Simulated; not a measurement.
# TbZn with antiparallel moments: unfolded bands, part 2 of 2

Aim: the bands of TbZn with antiparallel moments unfolded onto the small cell's zone, to see what the magnetic order does to them. Spin–orbit coupling is left out of the bands unless a step names it.

DFT, LDA+U, plane-wave PAW, default files, scalar-relativistic.

So far: Starting point; Effective bands.

In doubt: a part-filled 4f shell, where there is one, can sit in one of many states, so energies may not be the lowest and differences between runs may mislead; derivatives with an open 4f shell can jump between states, which bears on forces and vibrations.

### Step 2. Effective bands (continued)

Window up to 1.6 eV. Shell moments, by row:

| element | shell | occupied states an atom | centre of occupied part (eV) | rms width of occupied part (eV) | centre up to the window's top (eV) | rms width up to the window's top (eV) |
| --- | --- | --- | --- | --- | --- | --- |
| Tb | 6s | 0.7977 | -3.905 | 3.275 | -3.007 | 3.559 |
| Tb | 5p | 5.91 | -22.49 | 0.9818 | -22.49 | 0.9818 |
| Tb | 6p* | 0.1866 | -2.546 | 2.647 | -1.196 | 2.573 |
| Tb | 5d | 3.158 | -2.314 | 3.08 | -1.071 | 2.878 |
| Tb | 4f | 7.994 | -8.033 | 1.53 | -6.689 | 3.616 |
| Zn | 4s | 0.8828 | -4.601 | 2.863 | -3.956 | 3.233 |
| Zn | 3d | 9.938 | -7.014 | 0.5247 | -6.998 | 0.6318 |
| Zn | 4p* | 0.1227 | -1.891 | 2.67 | -0.6045 | 2.283 |

Recipe: projected DOS times atomic cross section and asymmetry factor (linear light, 10° from the polarisation), occupied states only, Fermi edge at 20 K, a Lorentzian width of 0.2 eV growing by 0.05 eV per eV of binding energy, and a resolution of 0.1 eV. Curves are cut 10 eV under the photon energy, above any shell that the free atom's threshold puts out of reach, or at the lower edge of the window: 11.2 eV at 21.2 eV, 25.4 eV at 40.8 eV, 25.4 eV at 1486.7 eV and 25.4 eV at 5950 eV. A star in tables and legends marks shells that hold the states left over by the projection (0.9 % of the filled ones), a stand-in for orbitals that the files don't project on. Matrix elements of the solid and inelastic losses aren't modelled, nor non-dipole terms, which matter above 3 keV.

How the area divides among the shells (%):

| shell | 21.2 eV | 40.8 eV | 1486.7 eV | 5950 eV |
| --- | --- | --- | --- | --- |
| Tb 5p | 0.0 | 52.7 | 27.0 | 80.0 |
| Tb 5d | 63.0 | 9.3 | 3.9 | 4.0 |
| Tb 4f | 16.4 | 18.0 | 46.9 | 8.4 |
| Zn 4s | 0.2 | 0.3 | 1.0 | 2.6 |
| Zn 3d | 19.9 | 19.6 | 20.9 | 3.6 |

Cross sections used, in Mb an electron:

| shell | 21.2 eV | 40.8 eV | 1486.7 eV | 5950 eV |
| --- | --- | --- | --- | --- |
| Tb 5p | - | 1.1 | 0.0018 | 1.2e-4 |
| Tb 5d | 2.5 | 0.49 | 5.4e-4 | 1.3e-5 |
| Tb 4f | 0.16 | 0.45 | 0.0030 | 1.4e-5 |
| Zn 4s | 0.018 | 0.047 | 4.0e-4 | 2.2e-5 |
| Zn 3d | 0.39 | 0.76 | 0.0011 | 5.4e-6 |

States with weight above 0.08 nearest the zero at R of the zone, within the window kept, -8.9 to 1.9 eV (levels that the program groups as degenerate share a row):

| E (eV) | weight, total | spin |
| --- | --- | --- |
| -2.02 | 2.00 | down |
| -2.02 | 2.00 | up |
| -1.99 | 0.99 | down |
| -1.99 | 0.99 | up |
| -0.36 | 0.99 | down |
| -0.36 | 0.99 | up |
| 1.69 | 1.00 | down |
| 1.69 | 1.00 | up |
| 1.75 | 0.50 | down |
| 1.75 | 0.50 | up |

At this lattice the functional leaves a pressure of -5.4 GPa, which narrows the bands against the functional's own equilibrium. At the Fermi level the DOS is 4.04 states/eV a cell, and on the broadened curves Tb 5d holds 85 % of the total there.

### Step 3. The host crystal

System of this step: TbZn. It takes space group Pm-3m (No. 221, cubic). Conventional cell: a = 3.566 Å, b = 3.566 Å, c = 3.566 Å, α = 90.00°, β = 90.00°, γ = 90.00°. Nearest to Tb lie 8 Zn at 3.09 Å. Zn has 8 Tb at 3.09 Å nearest. Farther neighbours are not listed.

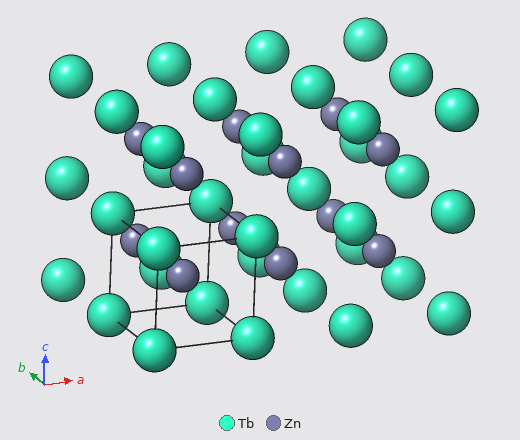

The cell of this step (terbium teal, zinc blue). 3×2×2 cells are drawn. Some periodic images of atoms are drawn too.

The perfect host is the reference for the supercell.

Contents of input.yaml:

```yaml
crystal:
  lattice:
    - [3.566, 0.0, 0.0]
    - [0.0, 3.566, 0.0]
    - [0.0, 0.0, 3.566]
  atoms:
    - { symbol: Tb, position: [0.0, 0.0, 0.0], spin: 6.0 }
    - { symbol: Zn, position: [0.5, 0.5, 0.5] }
magnetization:
  spin_polarized: true
kpoints:
  mp_grid: { grid: [12, 12, 12] }
  band_path:
    path:
      - [[0.0, 0.0, 0.0], [0.0, 0.5, 0.0], [0.5, 0.5, 0.0], [0.0, 0.0, 0.0], [0.5, 0.5, 0.5], [0.0, 0.5, 0.0]]
      - [[0.5, 0.5, 0.5], [0.5, 0.5, 0.0]]
    npoints: 11
scf:
  occupations: { method: fermi_dirac, width: 0.05 }
  n_extra_bands: 12
hamiltonian:
  xc: lda
  pseudopotentials: { kind: paw }
  hubbard: [{ species: Tb, l: f, u_eff: 6 }]
output:
  forces: true
  stress: true
  dos:
    projected: true
    de: 0.05
    e_range: [-30, 12]
    nscf_kmesh: { grid: [16, 16, 16] }
  fatbands: true
```

Launch:

```console
dft run input.yaml --threads 2 --pin off --max-ram 6144MiB --backend cpu --events-out ev --progress --plain --runs-dir out
```

Numbers of over 12 decimals in the logs are rounded to 6 here.

What it wrote:

```text
[...]
Crystal: 2 atoms, lattice volume = 45.347 Å³
Basis set: ecut = 420 eV, 895 PW (Γ)
Bands: 28, of which v1, the nominal top of the filled ones, is band 16 counted from 1 (15 counted from 0)
Symmetry: 48 space group operations
[...]
k-points: 84 of 1728
[...]
SCF iter   1: F=—  HF=-12979.444961 eV  |F-HF|=—  |Δ(HF+E_count)|=         —  Δρ=7.38e-2 (↑2.61e-2 ↓7.38e-2)  dr2=2.16e0  dr2_m=6.30e-1  M=6.420 μB ∫|m|=6.420 μB  β_m=0.30  ethr=3.10e-3  ⟨swp⟩=6.0  Hψ=22212  notcnv=0  defer=35
[...]
SCF iter   1: F=—  HF=-12979.983326 eV  |F-HF|=—  |Δ(HF+E_count)|=         —  Δρ=1.92e-2 (↑7.75e-4 ↓1.92e-2)  dr2=2.50e-2  dr2_m=4.01e-2  M=6.623 μB ∫|m|=6.623 μB  ethr=3.23e-6  ⟨swp⟩=9.2  Hψ=27662  notcnv=0  defer=326
iteration 1: the SCF starts in the orbital order of the open f shells that the search before it chose, by its bands or by converging an SCF in each of two, with that order's moments; the next order that was found lies 21 meV higher
[...]
SCF iter   2: F=—  HF=-12979.987594 eV  |F-HF|=—  |Δ(HF+E_count)|=   4.27e-3  Δρ=7.83e-4 (↑7.83e-4 ↓2.50e-4)  dr2=1.70e-4  dr2_m=3.27e-5  M=6.625 μB ∫|m|=6.626 μB  β_m=0.30  ethr=3.23e-6  ⟨swp⟩=3.0  Hψ=13486  notcnv=0
[...]
SCF iter   7: F=-12979.987514 eV  HF=-12979.987514 eV  |F-HF|=5.41e-9  |Δ(HF+E_count)|=   8.19e-8  Δρ=2.86e-6 (↑2.08e-6 ↓2.86e-6)  dr2=5.40e-9  dr2_m=4.13e-10  M=6.625 μB ∫|m|=6.626 μB  ethr=3.23e-10  ⟨swp⟩=5.8  Hψ=16371  notcnv=0
SCF 1 converged in 7 iterations: F = -12979.987514 eV  dr2 = 5.40e-9
[...]
NSCF: frozen V_eff on 68 k-points
[...]
SCF converged after 14 iterations (7 of them in the search for the orbital order of the open f shells)
Magnetization: 6.6254 μB (18.8127 up, 12.1873 down)
Absolute magnetization: 6.6277 μB (∫|ρ↑−ρ↓|, with the PAW one-centre terms)
[...]
Per-site moments (μB) at R_I (Å): [(6.263590, 1.273902), (0.052337, 1.273902)]
Free energy (F): -12979.987514 eV
[...]
Internal energy: -12979.976150 eV  (E = F + TS)
E sigma→0 (E₀):  -12979.981832 eV
Entropy (-TS):   -0.011365 eV (-5.682 meV/atom)
Fermi energy:    12.062385 eV
[...]
--- Stress (GPa, compression-positive) ---
       -5.477772       0.000000       0.000000
        0.000000      -5.477772       0.000000
        0.000000       0.000000      -5.477772
  P = ⅓ Tr σ = -5.4778 GPa (-54.778 kbar)
--- Band table (eV; the first three rows and the last of 168) ---
  k-point 0 ↑: bands = [... 12 lower, 4.8778, 4.8778, 5.0838, 5.0838, 5.0838, 11.5138, 11.5138, 16.3272, ... 8 higher]
  k-point 1 ↑: bands = [... 12 lower, 4.8862, 4.8958, 5.0837, 5.0837, 5.0908, 11.5269, 11.5376, 15.6441, ... 8 higher]
  k-point 2 ↑: bands = [... 12 lower, 4.9279, 5.0833, 5.0833, 5.1093, 5.2016, 11.4500, 11.6046, 14.8386, ... 8 higher]
  k-point 83 ↓: bands = [... 12 lower, 10.3189, 11.8933, 13.8210, 13.8210, 13.8210, 14.1371, 14.1371, 14.1371, ... 8 higher]
Occupation matrices written to <dir>
```

Elapsed: 52 s, on 2 threads of Arm Neoverse V1, shared host; peak memory 0.57 GiB.

This step gave:

```
free energy                                    : -12979.9875 eV
energy at zero smearing                        : -12979.9818 eV
smearing term TS                               : 0.01136 eV
Fermi energy                                   : 12.06 eV
magnetization                                  : 6.625 μB
absolute magnetization                         : 6.628 μB
site moments                                   : 6.264, 0.05234 μB
symmetry operations                            : 48
pressure                                       : -5.478 GPa
share of occupied states in no projected shell : 0.0089 of the occupied states in the window
DOS at the Fermi level                         : 1.53 states/eV/cell
```

The electronic bands at the labelled points (eV, zero at the Fermi level; # counts the bands kept):

| point | up #14 | up #15 | up #16 | up #17 | down #8 | down #9 | down #10 | down #11 |
| --- | --- | --- | --- | --- | --- | --- | --- | --- |
| Γ | -0.55 | -0.55 | 4.26 | 4.26 | 0.31 | 0.31 | 1.75 | 1.75 |
| X | -3.73 | -0.15 | 1.15 | 1.15 | -3.21 | 0.82 | 1.71 | 1.76 |
| M | -0.32 | -0.02 | -0.02 | 2.62 | 0.40 | 0.40 | 0.50 | 1.73 |
| Γ | -0.55 | -0.55 | 4.26 | 4.26 | 0.31 | 0.31 | 1.75 | 1.75 |
| R | -2.19 | -2.19 | -0.50 | 5.52 | -1.75 | -1.75 | -0.17 | 1.75 |
| X | -3.73 | -0.15 | 1.15 | 1.15 | -3.21 | 0.82 | 1.71 | 1.76 |
| jump to R | -2.19 | -2.19 | -0.50 | 5.52 | -1.75 | -1.75 | -0.17 | 1.75 |
| M | -0.32 | -0.02 | -0.02 | 2.62 | 0.40 | 0.40 | 0.50 | 1.73 |

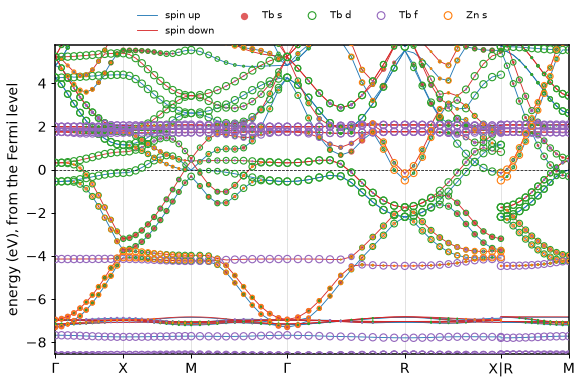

Electronic bands along the path; the two colours are the two spins; dots are coloured as in the legend, and their area grows with the weight.

The DOS has structure finer than the step of the table below, so its rows give means over 2 eV, whole bins alone (the curve runs from -25.1 to 9.88 eV). Peaks (eV: height): total -8.6: 29.2, -7.0: 58.8, 1.8: 12.3, 2.1: 19.6; Zn 3d -7.0: 57.7; Tb 4f -8.8: 18.0, -8.6: 29.0, 1.8: 10.7, 2.1: 17.7; Tb 5d -0.2: 1.63, 1.6: 2.07, 2.2: 1.60, 2.9: 1.71; Zn 4s -4.2: 0.623, -3.9: 0.533, 5.5: 0.265, 6.4: 0.320.

* holds the states left over by the projection beside any projected weight of its own, shared among the starred shells. Table of DOS by E, zero at the Fermi level; means over each step; 7 of 9 lines; values in states/eV/cell:

| E (eV) | total | Zn 3d | Tb 4f | Tb 5d | Zn 4s | Tb 6s | Tb 6p* |
| --- | --- | --- | --- | --- | --- | --- | --- |
| -24 | 1.50 | 7.8e-4 | 3.6e-4 | 0.0110 | 0.00375 | 0.00314 | 0 |
| -22 | 1.50 | 0.00110 | 2.3e-4 | 0.0135 | 0.00495 | 0.00407 | 0 |
| -20 | 0 | 0 | 0 | 0 | 0 | 0 | 0 |
| -18 | 0 | 0 | 0 | 0 | 0 | 0 | 0 |
| -16 | 0 | 0 | 0 | 0 | 0 | 0 | 0 |
| -14 | 0 | 0 | 0 | 0 | 0 | 0 | 0 |
| -12 | 0 | 0 | 0 | 0 | 0 | 0 | 0 |
| -10 | 0 | 0 | 0 | 0 | 0 | 0 | 0 |
| -8 | 6.41 | 2.86 | 3.48 | 0.0361 | 0.00519 | 0.0134 | 0.00934 |
| -6 | 2.34 | 2.07 | 0.0138 | 0.0492 | 0.0929 | 0.114 | 0.00694 |
| -4 | 1.23 | 0.0189 | 0.497 | 0.346 | 0.281 | 0.0727 | 0.0157 |
| -2 | 0.764 | 0.00871 | 0.00399 | 0.527 | 0.0378 | 0.148 | 0.0221 |
| 0 | 1.47 | 0.0159 | 0.0190 | 1.16 | 0.0442 | 0.0635 | 0.0887 |
| 2 | 4.74 | 0.0130 | 2.96 | 1.32 | 0.0772 | 0.184 | 0.0955 |
| 4 | 1.29 | 0.00827 | 0.00934 | 0.844 | 0.101 | 0.0769 | 0.126 |
| 6 | 1.33 | 0.00179 | 0.00101 | 0.434 | 0.245 | 0.170 | 0.242 |
| 8 | 1.29 | 7.1e-4 | 6.8e-4 | 0.156 | 0.0540 | 0.130 | 0.473 |

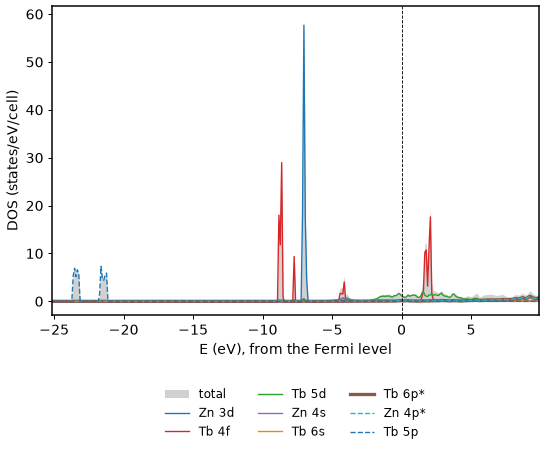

DOS, plotted against E.

Simulated valence spectra by photon energy, shown to 13 eV, since a deeper line would dwarf them at some energies; the 100 % can be that line's tail at the edge; this run's widths, added to any smearing of the DOS itself: Gaussian 0.45 eV, Lorentzian 0.05 eV. The intensity by binding energy, zero at the Fermi level; values in % of the maximum within 13 eV:

| binding energy (eV) | 21.2 eV | 150 eV | 1486.7 eV | 5950 eV | 9251.7 eV |
| --- | --- | --- | --- | --- | --- |
| 0 | 24.2 | 0.148 | 1.42 | 7.29 | 12.3 |
| 2 | 13.9 | 0.120 | 0.915 | 5.60 | 11.0 |
| 4 | 21.5 | 7.09 | 11.5 | 22.5 | 36.6 |
| 6 | 1.51 | 0.648 | 0.689 | 3.13 | 7.18 |
| 8 | 3.01 | 7.79 | 10.7 | 10.8 | 10.9 |
| 10 | 0.137 | 0.271 | 0.354 | 0.388 | 0.439 |
| 12 | - | 0.0521 | 0.0637 | 0.104 | 0.163 |

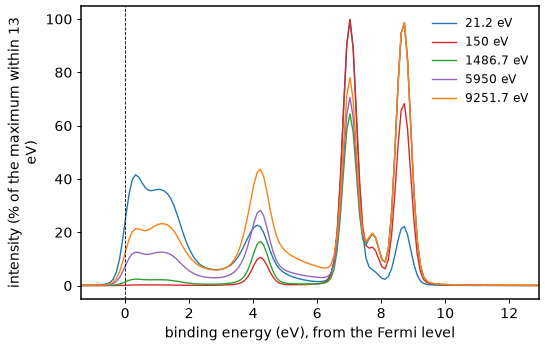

Intensity, plotted against binding energy.

Maxima picked by a test of local sharpness, so broad peaks and shoulders can be missing; peaks within 0.45 eV of a curve's cut are left out. Valence peaks, by row:

| photon energy (eV) | binding energy (eV) | height (% of the maximum within 13 eV) | main shell | its share (%) |
| --- | --- | --- | --- | --- |
| 21.2 | 8.7 | 22.51 | Tb 4f | 98.15 |
| 21.2 | 7 | 100 | Zn 3d | 93.41 |
| 21.2 | 4.15 | 22.73 | Tb 5d | 84.23 |
| 21.2 | 1.05 | 36.14 | Tb 5d | 99.1 |
| 21.2 | 0.35 | 41.62 | Tb 5d | 99.05 |
| 150 | 8.7 | 69.32 | Tb 4f | 99.55 |
| 150 | 7.7 | 14.48 | Tb 4f | 85.47 |
| 150 | 7 | 100 | Zn 3d | 99.1 |
| 150 | 4.2 | 10.64 | Tb 4f | 96.36 |
| 1487 | 23.45 | 27.34 | Tb 5p | 99.61 |
| 1487 | 21.45 | 25.58 | Tb 5p | 99.53 |
| 1487 | 8.7 | 100 | Tb 4f | 99.78 |
| 1487 | 7.75 | 19.44 | Tb 4f | 94.57 |
| 1487 | 7 | 64.58 | Zn 3d | 97.38 |
| 1487 | 4.2 | 16.64 | Tb 4f | 89.06 |
| 5950 | 23.45 | 380 | Tb 5p | 99.84 |
| 5950 | 21.45 | 355.4 | Tb 5p | 99.8 |
| 5950 | 8.7 | 100 | Tb 4f | 99.64 |
| 5950 | 7.75 | 19.57 | Tb 4f | 93.79 |
| 5950 | 7 | 70.81 | Zn 3d | 93.9 |
| 5950 | 4.2 | 28.39 | Tb 4f | 52.14 |
| 5950 | 1.1 | 12.55 | Tb 5d | 77.45 |
| 5950 | 0.35 | 12.59 | Tb 5d | 89.01 |
| 9252 | 23.45 | 916 | Tb 5p | 99.86 |
| 9252 | 21.45 | 856.8 | Tb 5p | 99.83 |
| 9252 | 8.7 | 100 | Tb 4f | 99.45 |
| 9252 | 7.75 | 19.74 | Tb 4f | 92.81 |
| 9252 | 7 | 78.28 | Zn 3d | 90.3 |
| 9252 | 4.2 | 43.84 | Zn 4s | 41.61 |
| 9252 | 1.15 | 23.25 | Tb 5d | 67.88 |
| 9252 | 0.35 | 21.42 | Tb 5d | 85.25 |

The spectra weight each projected shell by its atomic cross section (Dirac–Hartree–Slater) and angular factor, for linear light with the analyser at 54.7° from the polarisation. Broadening, on top of any smearing of the DOS itself: a Gaussian of 0.45 eV and a Lorentzian of 0.05 eV plus 0 times the binding energy (full widths), Fermi edge at 300 K. Curves are cut 10 eV under the photon energy, above any shell that the free atom's threshold puts out of reach, or at the lower edge of the window: 11.2 eV at 21.2 eV, 25.1 eV at 150 eV, 25.1 eV at 1486.7 eV, 25.1 eV at 5950 eV and 25.1 eV at 9251.7 eV. Dipole terms alone, which is rough above 3 keV; no background, satellites or final-state effects.

How the area divides among the shells (%):

| shell | 21.2 eV | 150 eV | 1486.7 eV | 5950 eV | 9251.7 eV |
| --- | --- | --- | --- | --- | --- |
| Tb 5p | 0.0 | 1.8 | 22.6 | 74.8 | 84.4 |
| Tb 5d | 59.9 | 0.1 | 3.6 | 4.5 | 3.4 |
| Tb 4f | 9.7 | 47.8 | 49.9 | 11.8 | 5.5 |
| Zn 4s | 0.1 | 0.1 | 0.7 | 2.1 | 2.4 |
| Zn 3d | 30.0 | 50.1 | 22.9 | 5.8 | 2.9 |

At this lattice the functional leaves a pressure of -5.5 GPa, which narrows the bands against the functional's own equilibrium. At the Fermi level the DOS is 1.53 states/eV a cell, and on the broadened curves Tb 5d holds 76 % of the total there.

### Step 4. Summary of results

```yaml
least_gap_of_the_main_run_on_its_meshes_and_path: under 0.05 eV or none
weight_of_the_stored_levels_near_the_edges_6_ev_each_way_at_most_held_by_levels_of_under_half_a_state: 7 %, in 1.6 levels a point
strongest_listed_peak_within_13_ev_of_the_zero_at_1486p7_ev: 8.8 eV binding, mostly Tb 4f
strongest_listed_peak_within_13_ev_of_the_zero_at_21p2_ev: 0.2 eV binding, mostly Tb 5d
tb_4f_centre_of_the_filled_part: -8.03 eV (8.0 states an atom)
```

In words: In TbZn with antiparallel moments, 57 % of the unfolded weight of the stored levels near the edges (6 eV each way at most) lies in levels of weight 0.8 or more, which follow one band of the small cell, and 7 % in levels under 0.5 (counting the strongest levels, 40 or so a point); close or degenerate levels can share a band's weight without a visible splitting, and the cell has no clear gap on its mesh. At 21.2 eV the valence spectrum has its highest listed peaks within 10.8 eV at 0.2 eV (Tb 5d), 1.1 eV (Tb 5d), 4.1 eV (Tb 5d), 7.0 eV (Zn 3d) and 8.7 eV (Tb 4f). At 1486.7 eV the valence spectrum has its highest listed peaks within 13 eV at 7.0 eV (Zn 3d), 7.8 eV (Tb 4f) and 8.8 eV (Tb 4f). The shell named is the one with most of the intensity, cross sections included, not always the one with most states there. The state is magnetic, reached from one typed start. Band theory can't give the multiplets or the screened and unscreened peaks that open f shells show in photoemission, so the f part is a rough guide. Spin–orbit coupling is left out, which matters for the heavy atoms here. Point labels of the unfolded spectra are those of the small cell's ideal zone; band tables of other cells use their own zones, and a strained cell shifts the points a little. In an ordered cell, fractional weights come from the new period, which folds the small cell's bands onto each other and mixes them.

[Logs are printed without paths, hosts, clocks, repeated set-up lines and the standing remarks that a program may print on its own settings, such as how far it seeks lower states.]

[Hosts, paths, dates, database ids (printed as entryN), source tags and the programs' standing remarks are cut or masked in the printed files.]

[Maps of the electrostatic potential energy from the program leave out the sawtooth potential of an applied field or a dipole correction, so their vacuum need not be flat; work functions include it.]
